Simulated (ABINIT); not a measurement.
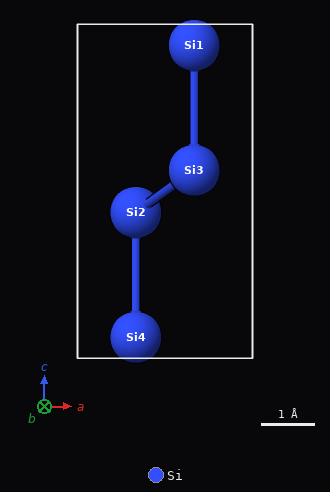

Figure 1. The input geometry (ball-and-stick view of the cell of the calculation, along the b axis; atoms are numbered from 1 in the order of the input). An atom can appear more than once, as a periodic image.

Si: single-point calculation

- system: Si (P6₃/mmc, 4 atoms in the cell)
- method: Kohn-Sham DFT of a periodic cell, r2SCAN, PseudoDojo NC SR PBE v0.4.1 standard, no spin polarisation (ABINIT 10.8.3)

The structure derives from a Materials Project entry.

## The input
```
# Pseudopotentials
pp_dirpath "./"
pseudos "Si.upf"

# Structure
acell 3.8313174605 3.8313174606 6.3326220002 Angstrom
rprim
     1.0000000000     0.0000000000     0.0000000000
    -0.5000000000     0.8660254038     0.0000000000
     0.0000000000     0.0000000000     1.0000000000
ntypat 1
znucl 14
natom 4
typat 1 1 1 1
xred
     0.6666666667     0.3333333333     0.9369905000
     0.3333333333     0.6666666667     0.4369905000
     0.6666666667     0.3333333333     0.5630095000
     0.3333333333     0.6666666667     0.0630095000

# Plane-wave basis
ecut 598.650497 eV

# k points
kptopt 1
ngkpt 6 6 3
nshiftk 1
shiftk 0.0 0.0 0.0

# Exchange and correlation
ixc -497498
usekden 1
nc_xccc_gspace 1
boxcutmin 3.0

# Bands and occupations
nband 12
occopt 3
tsmear 0.00183747

# SCF cycle
nstep 100
tolvrs 1.0e-9

# Output
iomode 3
prtwf 0
prtden 0
prteig 0
prtebands 0
enunit 2
```

Hardware: 1 thread of Arm Neoverse V1, 24 GiB of memory available, shared host.

Launched with:
```bash
abinit run.abi > log 2>&1
```

## The program's output
```
.Version 10.8.3 of ABINIT
 Symmetries : space group P6_3/m m c (#194); Bravais hP (primitive hexag.)
================================================================================
 Values of the parameters that define the memory need of the present run
     intxc =       0    ionmov =       0      iscf =       7    lmnmax =       6
     lnmax =       6     mgfft =      80  mpssoang =       3    mqgrid =    3001
     natom =       4  nloc_mem =       1    nspden =       1   nspinor =       1
    nsppol =       1      nsym =      24    n1xccc =    2501    ntypat =       1
    occopt =       3   xclevel =       2
       mpw =        2689          nfft =      184320          nkpt =          14
================================================================================
================================================================================

--------------------------------------------------------------------------------
------------- Echo of variables that govern the present computation ------------
--------------------------------------------------------------------------------
 -outvars: echo values of preprocessed input variables --------
            acell      7.2401407018E+00  7.2401407019E+00  1.1966921239E+01 Bohr
              amu      2.80855000E+01
        boxcutmin      3.00000000E+00
             ecut      2.20000000E+01 Hartree
           enunit           2
              ixc     -497498
         kptrlatt        6    0    0      0    6    0      0    0    3
          kptrlen      3.59007637E+01
            natom           4
            nband          12
   nc_xccc_gspace           1
            ngfft          48      48      80
             nkpt          14
            nstep         100
             nsym          24
           ntypat           1
           occopt           3
           prtden           0
        prtebands           0
           prteig           0
          prtkden           1
            prtwf           0
            rprim      1.0000000000E+00  0.0000000000E+00  0.0000000000E+00
                      -5.0000000000E-01  8.6602540380E-01  0.0000000000E+00
                       0.0000000000E+00  0.0000000000E+00  1.0000000000E+00
          spgroup         194
           tolvrs      1.00000000E-09
           tsmear      1.83747000E-03 Hartree
            typat      1  1  1  1
          usekden           1
           xangst      1.9156587302E+00  1.1060060836E+00  5.9336066543E+00
                      -3.3333085900E-11  2.2120121673E+00  2.7672956542E+00
                       1.9156587302E+00  1.1060060836E+00  3.5653263460E+00
                      -3.3333085900E-11  2.2120121673E+00  3.9901534592E-01
            xcart      3.6200703508E+00  2.0900485917E+00  1.1212891515E+01
                      -6.2990403282E-11  4.1800971833E+00  5.2294308958E+00
                       3.6200703508E+00  2.0900485917E+00  6.7374903435E+00
                      -6.2990403282E-11  4.1800971833E+00  7.5402972383E-01
             xred      6.6666666667E-01  3.3333333333E-01  9.3699050000E-01
                       3.3333333333E-01  6.6666666667E-01  4.3699050000E-01
                       6.6666666667E-01  3.3333333333E-01  5.6300950000E-01
                       3.3333333333E-01  6.6666666667E-01  6.3009500000E-02
            znucl       14.00000

================================================================================

 chkinp: Checking input parameters for consistency.

================================================================================
== DATASET  1 ==================================================================

--- !DatasetInfo
iteration_state: {dtset: 1, }
dimensions: {natom: 4, nkpt: 14, mband: 12, nsppol: 1, nspinor: 1, nspden: 1, mpw: 2689, }
cutoff_energies: {ecut:  22.0, pawecutdg:  -1.0, }
electrons: {nelect:   1.60000000E+01, charge:   0.00000000E+00, occopt:   3.00000000E+00, tsmear:   1.83747000E-03, }
meta: {optdriver: 0, ionmov: 0, optcell: 0, iscf: 7, paral_kgb: 0, }
...

 Real(R)+Recip(G) space primitive vectors, cartesian coordinates (Bohr,Bohr^-1):
 R(1)=  7.2401407  0.0000000  0.0000000  G(1)=  0.1381189  0.0797430  0.0000000
 R(2)= -3.6200704  6.2701458  0.0000000  G(2)=  0.0000000  0.1594859  0.0000000
 R(3)=  0.0000000  0.0000000 11.9669212  G(3)=  0.0000000  0.0000000  0.0835637
 Unit cell volume ucvol=  5.4325918E+02 bohr^3
 Angles (23,13,12)=  9.00000000E+01  9.00000000E+01  1.20000000E+02 degrees

 getcut: wavevector=  0.0000  0.0000  0.0000  ngfft=  48  48  80
         ecut(hartree)=     22.000   => boxcut(ratio)=   3.13991

 getcut : COMMENT -
  Note that boxcut > 2.2 ; recall that boxcut=Gcut(box)/Gcut(sphere) = 2
  is sufficient for exact treatment of convolution.
  Such a large boxcut is a waste : you could raise ecut
  e.g. ecut=   54.224833 Hartrees makes boxcut=2

--- Pseudopotential description ------------------------------------------------
- pspini: atom type   1  psp file is ./Si.upf
12 -101130 2 -1 1510                          pspcod,pspxc,lmax,lloc,mmax
     nproj     2     2     2

   5.97965799E+02                                ecore*ucvol(ha*bohr**3)
--------------------------------------------------------------------------------

================================================================================

--- !BeginCycle
iteration_state: {dtset: 1, }
solver: {iscf: 7, nstep: 100, nline: 4, wfoptalg: 0, }
tolerances: {tolvrs: 1.00E-09, }
...

     iter   Etot(hartree)      deltaE(h)  residm     vres2
 ETOT  1  -17.049897686230    -1.705E+01 1.521E-02 5.490E+01
 ETOT  2  -17.062178909646    -1.228E-02 4.280E-03 3.920E+00
 ETOT  3  -17.062279546112    -1.006E-04 3.715E-04 3.075E-01
 ETOT  4  -17.062289153274    -9.607E-06 1.977E-04 2.109E-02
 ETOT  5  -17.062289897681    -7.444E-07 1.244E-04 1.985E-04
 ETOT  6  -17.062289901965    -4.284E-09 6.642E-05 9.770E-07
 ETOT  7  -17.062289901994    -2.912E-11 5.153E-05 8.815E-08
 ETOT  8  -17.062289901997    -3.183E-12 2.476E-05 3.805E-09
 ETOT  9  -17.062289901998    -1.386E-13 1.761E-05 5.882E-11

 At SCF step    9       vres2   =  5.88E-11 < tolvrs=  1.00E-09 =>converged.

Result for kinetic energy density :

--------------------------------------------------------------------------------
 Total kinetic energy density [Ha/Bohr^3]
)     Maximum=    5.5015E-02  at reduced coord.    0.6667    0.3333    0.9750
)     Minimum=    1.2516E-03  at reduced coord.    0.0000    0.0000    0.2500
   Integrated=    6.1146E+00
--------------------------------------------------------------------------------

 Cartesian components of stress tensor (hartree/bohr^3)
  sigma(1 1)= -3.51865001E-05  sigma(3 2)=  0.00000000E+00
  sigma(2 2)= -3.51865003E-05  sigma(3 1)=  0.00000000E+00
  sigma(3 3)= -3.78076115E-05  sigma(2 1)=  3.00021838E-14

--- !ResultsGS
iteration_state: {dtset: 1, }
comment   : Summary of ground state results
lattice_vectors:
- [  7.2401407,   0.0000000,   0.0000000, ]
- [ -3.6200704,   6.2701458,   0.0000000, ]
- [  0.0000000,   0.0000000,  11.9669212, ]
lattice_lengths: [   7.24014,    7.24014,   11.96692, ]
lattice_angles: [ 90.000,  90.000, 120.000, ] # degrees, (23, 13, 12)
lattice_volume:   5.4325918E+02
convergence: {deltae: -1.386E-13, res2:  5.882E-11, residm:  1.761E-05, diffor: null, }
etotal    :  -1.70622899E+01
entropy   :   0.00000000E+00
fermie    :   1.76300466E-01
cartesian_stress_tensor: # hartree/bohr^3
- [ -3.51865001E-05,   3.00021838E-14,   0.00000000E+00, ]
- [  3.00021838E-14,  -3.51865003E-05,   0.00000000E+00, ]
- [  0.00000000E+00,   0.00000000E+00,  -3.78076115E-05, ]
pressure_GPa:   1.0609E+00
xred      :
- [  6.6667E-01,   3.3333E-01,   9.3699E-01, Si]
- [  3.3333E-01,   6.6667E-01,   4.3699E-01, Si]
- [  6.6667E-01,   3.3333E-01,   5.6301E-01, Si]
- [  3.3333E-01,   6.6667E-01,   6.3009E-02, Si]
cartesian_forces: # hartree/bohr
- [  2.23143058E-28,   1.28831704E-28,   1.03286213E-04, ]
- [ -2.23143058E-28,  -1.28831704E-28,   1.03286213E-04, ]
- [ -2.23143058E-28,  -1.28831704E-28,  -1.03286213E-04, ]
- [  2.23143058E-28,   1.28831704E-28,  -1.03286213E-04, ]
force_length_stats: {min:   1.03286213E-04, max:   1.03286213E-04, mean:   1.03286213E-04, }
...

 Integrated electronic density in atomic spheres:
 ------------------------------------------------
 Atom  Sphere_radius  Integrated_density
    1        2.00000          1.78380688
    2        2.00000          1.78380688
    3        2.00000          1.78380688
    4        2.00000          1.78380688
================================================================================

 ----iterations are completed or convergence reached----

 Mean square residual over all n,k,spin=   25.077E-08; max=  17.612E-06
 reduced coordinates (array xred) for    4 atoms
       0.666666666667      0.333333333333      0.936990500000
       0.333333333333      0.666666666667      0.436990500000
       0.666666666667      0.333333333333      0.563009500000
       0.333333333333      0.666666666667      0.063009500000
 rms dE/dt=  7.1362E-04; max dE/dt=  1.2360E-03; dE/dt below (all hartree)
    1      -0.000000000000      0.000000000000     -0.001236017982
    2       0.000000000000      0.000000000000     -0.001236017982
    3       0.000000000000      0.000000000000      0.001236017982
    4      -0.000000000000      0.000000000000      0.001236017982

 cartesian coordinates (angstrom) at end:
    1      1.91565873023333     1.10600608363403     5.93360665427840
    2     -0.00000000003333     2.21201216726807     2.76729565417840
    3      1.91565873023333     1.10600608363403     3.56532634602160
    4     -0.00000000003333     2.21201216726807     0.39901534592160

 cartesian forces (hartree/bohr) at end:
    1      0.00000000000000     0.00000000000000     0.00010328621347
    2     -0.00000000000000    -0.00000000000000     0.00010328621347
    3     -0.00000000000000    -0.00000000000000    -0.00010328621347
    4      0.00000000000000     0.00000000000000    -0.00010328621347
 frms,max,avg= 5.9632323E-05 1.0328621E-04   0.000E+00  0.000E+00  0.000E+00 h/b

 cartesian forces (eV/Angstrom) at end:
    1      0.00000000000000     0.00000000000000     0.00531119064179
    2     -0.00000000000000    -0.00000000000000     0.00531119064179
    3     -0.00000000000000    -0.00000000000000    -0.00531119064179
    4      0.00000000000000     0.00000000000000    -0.00531119064179
 frms,max,avg= 3.0664173E-03 5.3111906E-03   0.000E+00  0.000E+00  0.000E+00 e/A
 length scales=  7.240140701754  7.240140701942 11.966921239276 bohr
              =  3.831317460500  3.831317460600  6.332622000200 angstroms
 Fermi (or HOMO) energy (hartree) =   0.17630   Average Vxc (hartree)=  -0.36296
 Eigenvalues (hartree) for nkpt=  14  k points:
 kpt#   1, nband= 12, wtk=  0.00926, kpt=  0.0000  0.0000  0.0000 (reduced coord)
  -0.30859   -0.22083   -0.11390    0.10710    0.10710    0.15343    0.16705    0.16705
   0.20887    0.24483    0.24483    0.25742
      occupation numbers for kpt#   1
   2.00000    2.00000    2.00000    2.00000    2.00000    1.99999    1.98705    1.98705
   0.00000    0.00000    0.00000    0.00000
 prteigrs : prtvol=0 or 1, do not print more k-points.

 Fermi (or HOMO) energy (eV) =   4.79738   Average Vxc (eV)=  -9.87665
 Eigenvalues (   eV  ) for nkpt=  14  k points:
 kpt#   1, nband= 12, wtk=  0.00926, kpt=  0.0000  0.0000  0.0000 (reduced coord)
  -8.39704   -6.00912   -3.09931    2.91433    2.91433    4.17496    4.54571    4.54571
   5.68363    6.66212    6.66212    7.00475
 prteigrs : prtvol=0 or 1, do not print more k-points.

--- !EnergyTerms
iteration_state     : {dtset: 1, }
comment             : Components of total free energy in Hartree
kinetic             :  6.11458597401038E+00
hartree             :  1.13526771604895E+00
xc                  : -6.32704659918055E+00
Ewald energy        : -1.67450768241609E+01
psp_core            :  1.10070076484627E+00
local_psp           : -4.69425678488771E+00
non_local_psp       :  2.35354142629966E+00
internal            : -1.70622843270239E+01
'-kT*entropy'       : -5.57497368395593E-06
total_energy        : -1.70622899019976E+01
total_energy_eV     : -4.64288560764157E+02
band_energy         : -6.44481582474213E-01
...

 Cartesian components of stress tensor (hartree/bohr^3)
  sigma(1 1)= -3.51865001E-05  sigma(3 2)=  0.00000000E+00
  sigma(2 2)= -3.51865003E-05  sigma(3 1)=  0.00000000E+00
  sigma(3 3)= -3.78076115E-05  sigma(2 1)=  3.00021838E-14

-Cartesian components of stress tensor (GPa)         [Pressure=  1.0609E+00 GPa]
- sigma(1 1)= -1.03522257E+00  sigma(3 2)=  0.00000000E+00
- sigma(2 2)= -1.03522258E+00  sigma(3 1)=  0.00000000E+00
- sigma(3 3)= -1.11233833E+00  sigma(2 1)=  8.82694722E-10

== END DATASET(S) ==============================================================
================================================================================

 -outvars: echo values of variables after computation  --------
            acell      7.2401407018E+00  7.2401407019E+00  1.1966921239E+01 Bohr
           etotal     -1.7062289902E+01
            fcart      2.2314305763E-28  1.2883170439E-28  1.0328621347E-04
                      -2.2314305763E-28 -1.2883170439E-28  1.0328621347E-04
                      -2.2314305763E-28 -1.2883170439E-28 -1.0328621347E-04
                       2.2314305763E-28  1.2883170439E-28 -1.0328621347E-04
            rprim      1.0000000000E+00  0.0000000000E+00  0.0000000000E+00
                      -5.0000000000E-01  8.6602540380E-01  0.0000000000E+00
                       0.0000000000E+00  0.0000000000E+00  1.0000000000E+00
           strten     -3.5186500133E-05 -3.5186500309E-05 -3.7807611472E-05
                       0.0000000000E+00  0.0000000000E+00  3.0002183782E-14
           xangst      1.9156587302E+00  1.1060060836E+00  5.9336066543E+00
                      -3.3333085900E-11  2.2120121673E+00  2.7672956542E+00
                       1.9156587302E+00  1.1060060836E+00  3.5653263460E+00
                      -3.3333085900E-11  2.2120121673E+00  3.9901534592E-01
             xred      6.6666666667E-01  3.3333333333E-01  9.3699050000E-01
                       3.3333333333E-01  6.6666666667E-01  4.3699050000E-01
                       6.6666666667E-01  3.3333333333E-01  5.6300950000E-01
                       3.3333333333E-01  6.6666666667E-01  6.3009500000E-02
 Calculation completed.
```

## Key numbers

| quantity | value |
| --- | --- |
| outcome | converged |
| space group (tolerance 0.01 Å) | P6₃/mmc (194) |
| electrons treated | 16 |
| free energy | −464.2886 eV |
| Fermi energy | 4.797 eV |
| gap on the k-point mesh | 0.52 eV |
| pressure | 1.06 GPa |
| largest force (length of the vector) | 0.005 eV/Å |
| wall time | 98 s |
| peak memory | 0.12 GiB |

## Remarks

Points of doubt noted for this run: meta gga on model core; meta gga on norm conserving file of another functional.
